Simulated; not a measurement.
# Ca₂Ge₇O₁₆: crystal structure

Ca₂Ge₇O₁₆, tetragonal, space group P4̄b2 (No. 117); a = 11.374 Å and c = 4.651 Å. This is the relaxed structure, by r²SCAN.

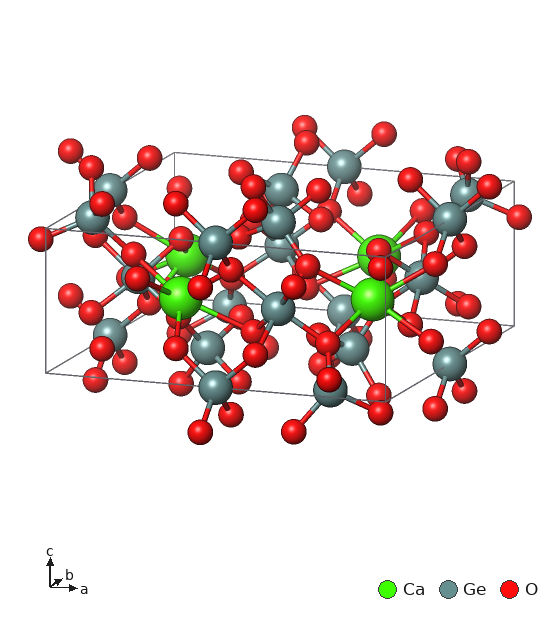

The frame is the conventional cell. Atoms beyond the cell are drawn where they complete the neighbours of those inside.

Around each Ca lie six O, four at 2.29–2.31 Å and two at 2.51 Å. Of the 14 Ge atoms in the cell, 10 have four O neighbours, 1.75–1.78 Å away, at the corners of a distorted tetrahedron. The other 4 have six O neighbours, 1.87–1.92 Å away, at the corners of a distorted octahedron. The bonds link all atoms into one three-dimensional net.

With 2 formula units in a cell of 601.7 Å³ the density is 4.66 g/cm³. The structure is taken as given: this run doesn't tell whether it is the form that the compound takes at room conditions.

Measured cost: 9.7 min on 4 threads of Intel Xeon Platinum 8259CL at 2.50GHz (Skylake/Cascade Lake), shared host (cell relaxation, r2SCAN, Ca2Ge7O16, 50 atoms, k-mesh 3×3×6, cutoff 500 eV).
